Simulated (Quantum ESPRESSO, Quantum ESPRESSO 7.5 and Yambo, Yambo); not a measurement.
## A GW chain in Yambo: WSeS (2H monolayer (Janus))

How does a plane-wave GW calculation on WSeS (2H monolayer (Janus)) run from the first input to the gap?

Main program and level: Quantum ESPRESSO 7.5 and Yambo 5.3.0; PBE and many-body steps on it, plane waves.

**The experiments to reproduce.**

- Gap 1.84 eV: optical gap, neutral exciton emission from PL; photoluminescence; 300 K; monolayer (non-encapsulated monolayer on SiO2/Si) (“The Defects Genome of 2D Janus Transition Metal Dichalcogenides”, 2024, arxiv:2403.06165).

## Step 1: Starting point

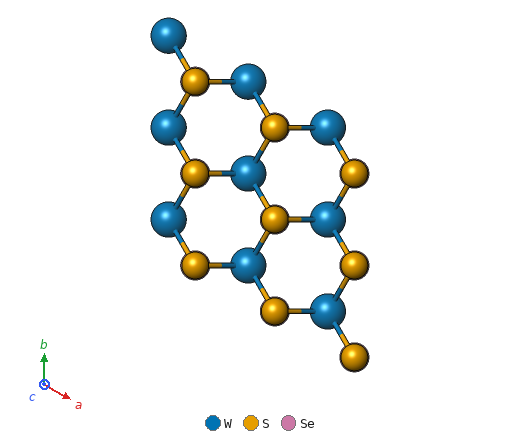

Start, viewed from above; tungsten blue, sulfur orange, selenium pink. 3×3×1 cells are drawn.

The cell holds 3 atoms: 1 W, 1 S and 1 Se. Its edges and angles: a = 3.253 Å, b = 3.253 Å, c = 16.000 Å, α = 90.0°, β = 90.0°, γ = 120.0°. Vacuum lies along c.

The structure was relaxed with PBE. The runs that relaxed it are not among those shown. Spin-orbit coupling is left out unless a step names it.

## Step 2: Ground state

This step: Quantum ESPRESSO 7.5; DFT, PBE, plane waves, norm-conserving pseudopotentials.

The ground-state density comes first.

Contents of pw.in:

```
&control
  calculation = 'scf'
  prefix = 'x'
  outdir = 'o'
  pseudo_dir = 'pseudo'
/
&system
  ibrav = 0
  nat = 3
  ntyp = 3
  ecutwfc = 104.0
  nbnd = 27
  force_symmorphic = .true.
/
&electrons
  conv_thr = 1e-10
  electron_maxstep = 80
  mixing_beta = 0.5
/
ATOMIC_SPECIES
  W 183.84 W.upf
  S 32.06 S.upf
  Se 78.971 Se.upf
CELL_PARAMETERS angstrom
  3.2527332703 -0.0000000001 0.0000000000
  -1.6263666351 2.8169496438 0.0000000000
  0.0000000000 0.0000000000 16.0000000000
ATOMIC_POSITIONS crystal
  W 0.3333333333 0.6666666667 0.5036869170
  S 0.6666666667 0.3333333333 0.5997416528
  Se 0.6666666667 0.3333333333 0.3965714302
K_POINTS automatic
  12 12 1 0 0 0
```

On the command line:

```sh
OMP_NUM_THREADS=1 mpirun -n 8 pw.x -nk 8 -in pw.in > pw.out
```

The log of the run:

```text
Program PWSCF v.7.5 starts

     This program is part of the open-source Quantum ESPRESSO suite
     for quantum simulation of materials; please cite
         "P. Giannozzi et al., J. Phys.:Condens. Matter 21 395502 (2009);
         "P. Giannozzi et al., J. Phys.:Condens. Matter 29 465901 (2017);
         "P. Giannozzi et al., J. Chem. Phys. 152 154105 (2020);
     in publications or presentations arising from this work. More details at
     Message from routine setup:
     using ibrav=0 with symmetry is DISCOURAGED, use correct ibrav instead

     G-vector sticks info

     bravais-lattice index     =            0
     lattice parameter (alat)  =       6.1468  a.u.
     unit-cell volume          =     989.3367 (a.u.)^3
     number of atoms/cell      =            3
     number of atomic types    =            3
     number of electrons       =        44.00
     number of Kohn-Sham states=           27
     kinetic-energy cutoff     =     104.0000  Ry
     charge density cutoff     =     416.0000  Ry
     scf convergence threshold =      1.0E-10
     mixing beta               =       0.5000
     number of iterations used =            8  plain     mixing
     Exchange-correlation= PBE
                           (   1   4   3   4   0   0   0)

     celldm(1)=   6.146775  celldm(2)=   0.000000  celldm(3)=   0.000000
     celldm(4)=   0.000000  celldm(5)=   0.000000  celldm(6)=   0.000000

     crystal axes: (cart. coord. in units of alat)
               a(1) = (   1.000000  -0.000000   0.000000 )
               a(2) = (  -0.500000   0.866025   0.000000 )
               a(3) = (   0.000000   0.000000   4.918940 )

     reciprocal axes: (cart. coord. in units 2 pi/alat)
               b(1) = (  1.000000  0.577350 -0.000000 )
               b(2) = (  0.000000  1.154701 -0.000000 )
               b(3) = ( -0.000000 -0.000000  0.203296 )
     Pseudo is Norm-conserving + core correction, Zval = 14.0
     Generated using ONCVPSP code by D. R. Hamann
     Using radial grid of 1396 points,  8 beta functions with:
     Pseudo is Norm-conserving + core correction, Zval =  6.0
     Generated using ONCVPSP code by D. R. Hamann
     Using radial grid of 1146 points,  6 beta functions with:
     Pseudo is Norm-conserving + core correction, Zval = 24.0
     Generated using ONCVPSP code by D. R. Hamann
     Using radial grid of 1214 points,  6 beta functions with:
     W                14.00   183.84000     W ( 1.00)
     S                 6.00    32.06000     S ( 1.00)
     Se               24.00    78.97100     Se( 1.00)

      6 Sym. Ops. (no inversion) found

   Cartesian axes

     site n.     atom                  positions (alat units)
         1        W      tau(   1) = (  -0.0000000   0.5773503   2.4776058  )
         2        S      tau(   2) = (   0.5000000   0.2886751   2.9500932  )
         3        Se     tau(   3) = (   0.5000000   0.2886751   1.9507111  )

     number of k points=    19
                       cart. coord. in units 2pi/alat
        k(    1) = (   0.0000000   0.0000000   0.0000000), wk =   0.0138889
        k(    2) = (   0.0000000   0.0962250   0.0000000), wk =   0.0833333
        k(    3) = (   0.0000000   0.1924501   0.0000000), wk =   0.0833333
        k(    4) = (   0.0000000   0.2886751   0.0000000), wk =   0.0833333
        k(    5) = (   0.0000000   0.3849002   0.0000000), wk =   0.0833333
        k(    6) = (   0.0000000   0.4811252   0.0000000), wk =   0.0833333
        k(    7) = (  -0.0000000  -0.5773503   0.0000000), wk =   0.0416667
        k(    8) = (   0.0833333   0.1443376   0.0000000), wk =   0.0833333
        k(    9) = (   0.0833333   0.2405626   0.0000000), wk =   0.1666667
        k(   10) = (   0.0833333   0.3367877   0.0000000), wk =   0.1666667
     [... 7 further rows ...]
        k(   18) = (   0.2500000   0.5292377   0.0000000), wk =   0.1666667
        k(   19) = (   0.3333333   0.5773503   0.0000000), wk =   0.0277778

     Dense  grid:   141497 G-vectors     FFT dimensions: (  40,  40, 200)

     Initial potential from superposition of free atoms

     starting charge      43.9994, renormalised to      44.0000
     Starting wfcs are   27 randomized atomic wfcs

     per-process dynamical memory:   109.5 Mb

     Self-consistent Calculation

     iteration #  1     ecut=   104.00 Ry     beta= 0.50

     Threshold (ethr) on eigenvalues was too large:
     Diagonalizing with lowered threshold

     total energy              =    -850.42910693 Ry
     estimated scf accuracy    <       0.09957872 Ry

     iteration #  2     ecut=   104.00 Ry     beta= 0.50

     total energy              =    -850.41537855 Ry
     estimated scf accuracy    <       0.19019238 Ry

     iteration #  3     ecut=   104.00 Ry     beta= 0.50

     total energy              =    -850.44921006 Ry
     estimated scf accuracy    <       0.05637683 Ry

     iteration #  4     ecut=   104.00 Ry     beta= 0.50

     total energy              =    -850.45466062 Ry
     estimated scf accuracy    <       0.00199609 Ry

     iteration #  5     ecut=   104.00 Ry     beta= 0.50

     total energy              =    -850.45500607 Ry
     estimated scf accuracy    <       0.00252200 Ry

     iteration #  6     ecut=   104.00 Ry     beta= 0.50

     total energy              =    -850.45527852 Ry
     estimated scf accuracy    <       0.00005973 Ry

     iteration #  7     ecut=   104.00 Ry     beta= 0.50

     total energy              =    -850.45529292 Ry
     estimated scf accuracy    <       0.00000700 Ry

     iteration #  8     ecut=   104.00 Ry     beta= 0.50

     total energy              =    -850.45529383 Ry
     estimated scf accuracy    <       0.00000046 Ry

     iteration #  9     ecut=   104.00 Ry     beta= 0.50

     total energy              =    -850.45529397 Ry
     estimated scf accuracy    <       0.00000006 Ry

     iteration # 10     ecut=   104.00 Ry     beta= 0.50

     total energy              =    -850.45529398 Ry
     estimated scf accuracy    <          2.7E-09 Ry

     iteration # 11     ecut=   104.00 Ry     beta= 0.50

     End of self-consistent calculation

          k = 0.0000 0.0000 0.0000 ( 17583 PWs)   bands (ev):

  -206.3350-145.8337-145.8337-145.7891 -72.5243 -46.0289 -46.0289 -45.9901
   -45.9901 -45.9764 -36.7492 -36.6164 -36.6164 -13.2002 -11.7206  -4.6534
    -1.1561  -1.1561  -0.6767   0.2598   0.2598   1.4630   4.4247   4.4247
     4.6620   4.6620   5.8029

          k = 0.0000 0.0962 0.0000 ( 17633 PWs)   bands (ev):

  -206.3350-145.8337-145.8337-145.7891 -72.5235 -46.0289 -46.0285 -45.9902
   -45.9901 -45.9762 -36.7458 -36.6342 -36.6205 -13.0936 -11.6727  -4.5214
    -1.4823  -1.0779  -0.8417   0.1122   0.2504   1.4175   4.2374   4.3195
     4.4814   4.6779   6.0373

          k = 0.0000 0.1925 0.0000 ( 17645 PWs)   bands (ev):

  -206.3350-145.8337-145.8337-145.7891 -72.5213 -46.0289 -46.0276 -45.9906
   -45.9903 -45.9757 -36.7367 -36.6826 -36.6319 -12.7884 -11.5367  -4.1593
    -2.1650  -1.3692  -0.9379  -0.1462   0.1127   1.1832   3.7130   4.2417
     4.2727   5.0887   6.4706

          k = 0.0000 0.2887 0.0000 ( 17667 PWs)   bands (ev):

     [... further k-points ...]

     highest occupied, lowest unoccupied level (ev):     1.5290    3.2240

!    total energy              =    -850.45529398 Ry
     estimated scf accuracy    <          5.6E-11 Ry

     The total energy is the sum of the following terms:
     one-electron contribution =   -2606.54653851 Ry
     hartree contribution      =    1271.34013327 Ry
     xc contribution           =     -97.21400230 Ry
     ewald contribution        =     581.96511356 Ry

     convergence has been achieved in  11 iterations

     XML data file, charge density, pseudopotentials, collected wavefunctions

=------------------------------------------------------------------------------=
   JOB DONE.
=------------------------------------------------------------------------------=
```

The job ended after 24 s (8 MPI ranks of Arm Neoverse V2, shared host; peak memory 1.4 GiB; 3.2 min of CPU time).

Numbers from this step:

| Quantity | Value |
| --- | --- |
| total energy | -11571.0337 eV |
| gap | 1.695 eV |
| k of the valence top | 0.3333, 0.3333, 0 |
| k of the conduction bottom | 0.3333, 0.3333, 0 |
| least direct gap | 1.695 eV |

The gap is direct, at (0.333, 0.333, 0.000).

## Step 3: Bands along the symmetry lines

Levels along a band path, at the cheap level, show where the edges lie and whether the meshes to come will hold them.

Contents of pw.in:

```
&control
  calculation = 'bands'
  prefix = 'x'
  outdir = 'o'
  pseudo_dir = 'pseudo'
/
&system
  ibrav = 0
  nat = 3
  ntyp = 3
  ecutwfc = 104.0
  nbnd = 28
  force_symmorphic = .true.
/
&electrons
  conv_thr = 1e-9
  electron_maxstep = 80
  diago_full_acc = .true.
  diago_thr_init = 5e-6
/
ATOMIC_SPECIES
  W 183.84 W.upf
  S 32.06 S.upf
  Se 78.971 Se.upf
CELL_PARAMETERS angstrom
  3.2527332703 -0.0000000001 0.0000000000
  -1.6263666351 2.8169496438 0.0000000000
  0.0000000000 0.0000000000 16.0000000000
ATOMIC_POSITIONS crystal
  W 0.3333333333 0.6666666667 0.5036869170
  S 0.6666666667 0.3333333333 0.5997416528
  Se 0.6666666667 0.3333333333 0.3965714302
K_POINTS crystal
  25
  0.00000000 0.00000000 0.00000000 1
  0.06250000 0.00000000 0.00000000 1
  0.12500000 0.00000000 0.00000000 1
  0.18750000 0.00000000 0.00000000 1
  0.25000000 0.00000000 0.00000000 1
  0.31250000 0.00000000 0.00000000 1
  0.37500000 0.00000000 0.00000000 1
  0.43750000 0.00000000 0.00000000 1
  0.50000000 0.00000000 0.00000000 1
  0.47916667 0.04166667 0.00000000 1
  0.45833333 0.08333333 0.00000000 1
  0.43750000 0.12500000 0.00000000 1
  0.41666666 0.16666666 0.00000000 1
  0.39583333 0.20833333 0.00000000 1
  0.37500000 0.25000000 0.00000000 1
  0.35416666 0.29166666 0.00000000 1
  0.33333333 0.33333333 0.00000000 1
  0.29166666 0.29166666 0.00000000 1
  0.25000000 0.25000000 0.00000000 1
  0.20833333 0.20833333 0.00000000 1
  0.16666666 0.16666666 0.00000000 1
  0.12500000 0.12500000 0.00000000 1
  0.08333333 0.08333333 0.00000000 1
  0.04166667 0.04166667 0.00000000 1
  0.00000000 0.00000000 0.00000000 1
```

The log of the run:

```text
[banner, memory and clock lines left out]
Program PWSCF v.7.5 starts

     Atomic positions and unit cell read from directory:
     o/x.save/

     Message from routine setup:
     using ibrav=0 with symmetry is DISCOURAGED, use correct ibrav instead

     G-vector sticks info

     bravais-lattice index     =            0
     lattice parameter (alat)  =       6.1468  a.u.
     unit-cell volume          =     989.3367 (a.u.)^3
     number of atoms/cell      =            3
     number of atomic types    =            3
     number of electrons       =        44.00
     number of Kohn-Sham states=           28
     kinetic-energy cutoff     =     104.0000  Ry
     charge density cutoff     =     416.0000  Ry
     Exchange-correlation= PBE
                           (   1   4   3   4   0   0   0)

     celldm(1)=   6.146775  celldm(2)=   0.000000  celldm(3)=   0.000000
     celldm(4)=   0.000000  celldm(5)=   0.000000  celldm(6)=   0.000000

     crystal axes: (cart. coord. in units of alat)
               a(1) = (   1.000000  -0.000000   0.000000 )
               a(2) = (  -0.500000   0.866025   0.000000 )
               a(3) = (   0.000000   0.000000   4.918940 )

     reciprocal axes: (cart. coord. in units 2 pi/alat)
               b(1) = (  1.000000  0.577350 -0.000000 )
               b(2) = (  0.000000  1.154701 -0.000000 )
               b(3) = ( -0.000000 -0.000000  0.203296 )
     Pseudo is Norm-conserving + core correction, Zval = 14.0
     Generated using ONCVPSP code by D. R. Hamann
     Using radial grid of 1396 points,  8 beta functions with:
     Pseudo is Norm-conserving + core correction, Zval =  6.0
     Generated using ONCVPSP code by D. R. Hamann
     Using radial grid of 1146 points,  6 beta functions with:
     Pseudo is Norm-conserving + core correction, Zval = 24.0
     Generated using ONCVPSP code by D. R. Hamann
     Using radial grid of 1214 points,  6 beta functions with:
     W                14.00   183.84000     W ( 1.00)
     S                 6.00    32.06000     S ( 1.00)
     Se               24.00    78.97100     Se( 1.00)

      6 Sym. Ops. (no inversion) found

   Cartesian axes

     site n.     atom                  positions (alat units)
         1        W      tau(   1) = (  -0.0000000   0.5773503   2.4776058  )
         2        S      tau(   2) = (   0.5000000   0.2886751   2.9500932  )
         3        Se     tau(   3) = (   0.5000000   0.2886751   1.9507111  )

     number of k points=    25
                       cart. coord. in units 2pi/alat
        k(    1) = (   0.0000000   0.0000000   0.0000000), wk =   0.0800000
        k(    2) = (   0.0625000   0.0360844   0.0000000), wk =   0.0800000
        k(    3) = (   0.1250000   0.0721688   0.0000000), wk =   0.0800000
[...]
[... 13 further rows ...]
        k(   24) = (   0.0416667   0.0721688   0.0000000), wk =   0.0800000
        k(   25) = (   0.0000000   0.0000000   0.0000000), wk =   0.0800000

     Dense  grid:   141497 G-vectors     FFT dimensions: (  40,  40, 200)

     The potential is recalculated from file :
     o/x.save/charge-density

     Starting wfcs are   27 randomized atomic wfcs +    1 random wfcs

     Band Structure Calculation

     End of band structure calculation

          k = 0.0000 0.0000 0.0000 ( 17583 PWs)   bands (ev):

  -206.3351-145.8337-145.8337-145.7892 -72.5244 -46.0289 -46.0289 -45.9901
   -45.9901 -45.9764 -36.7493 -36.6164 -36.6164 -13.2003 -11.7206  -4.6534
    -1.1561  -1.1561  -0.6767   0.2598   0.2598   1.4630   4.4247   4.4247
     4.6619   4.6620   5.8027   6.6161

          k = 0.0625 0.0361 0.0000 ( 17637 PWs)   bands (ev):

  -206.3351-145.8337-145.8337-145.7892 -72.5239 -46.0289 -46.0287 -45.9902
   -45.9902 -45.9763 -36.7473 -36.6266 -36.6188 -13.1400 -11.6935  -4.5786
[...]
4.4899   4.6389   5.9512   6.7176

          k = 0.1250 0.0722 0.0000 ( 17649 PWs)   bands (ev):

  -206.3351-145.8337-145.8337-145.7892 -72.5226 -46.0289 -46.0282 -45.9904
[...]
4.3773   4.8598   6.2347   6.9499

[...]
k = 0.0417 0.0722 0.0000 ( 17640 PWs)   bands (ev):

  -206.3351-145.8337-145.8337-145.7892 -72.5238 -46.0289 -46.0287 -45.9903
[...]
4.4989   4.6495   5.9904   6.7442

          k = 0.0000 0.0000 0.0000 ( 17583 PWs)   bands (ev):

  -206.3351-145.8337-145.8337-145.7892 -72.5244 -46.0289 -46.0289 -45.9901
   -45.9901 -45.9764 -36.7493 -36.6164 -36.6164 -13.2003 -11.7206  -4.6534
    -1.1561  -1.1561  -0.6767   0.2598   0.2598   1.4630   4.4247   4.4247
     4.6619   4.6619   5.8026   6.6163

     XML data file, pseudopotentials, collected wavefunctions
```

Wall time 8.9 s (8 MPI ranks); peak memory 1.1 GiB; 71 s of CPU time.

This step gave:

```yaml
gap: 1.695 eV
k_of_the_valence_top: 0.3333, 0.3333, 0
k_of_the_conduction_bottom: 0.3333, 0.3333, 0
least_direct_gap: 1.695 eV
```

The gap is 1.695 eV, as in the run before at this level.

Electronic bands along the path, in eV, zero at the top of the highest filled band:

```
point  band 19  band 20  band 21  band 22  band 23  band 24  band 25  band 26
    Γ    -2.21    -1.27    -1.27    -0.07     2.90     2.90     3.13     3.13
    M    -3.19    -2.12    -1.03    -0.90     2.61     2.95     3.82     4.53
    K    -3.79    -3.24    -2.32     0.00     1.70     3.10     3.74     5.17
    Γ    -2.21    -1.27    -1.27    -0.07     2.90     2.90     3.13     3.13
```

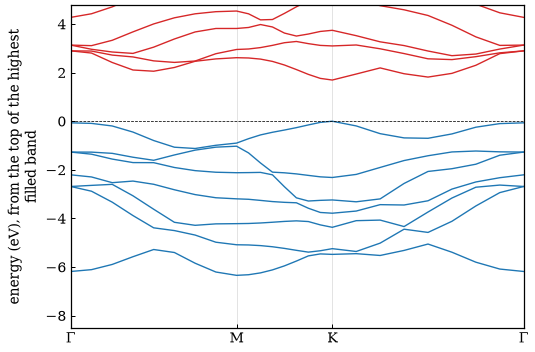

Electronic bands along the path; lines of filled and empty bands in two colours.

(Part 1 of 3 ends here.)

[Paths, hosts, dates, memory and timing lines, banners, echoed tables and standing remarks are left out of the program output.]

[Logs are printed without paths, hosts, clocks, repeated set-up lines and the standing remarks that a program may print on its own settings, such as how far it seeks lower states.]

[Runs of the session that timed out or met a known fault of the program may be left out.]

[Hosts, paths, dates, database ids (printed as entryN), source tags and the programs' standing remarks are cut or masked in the printed files.]
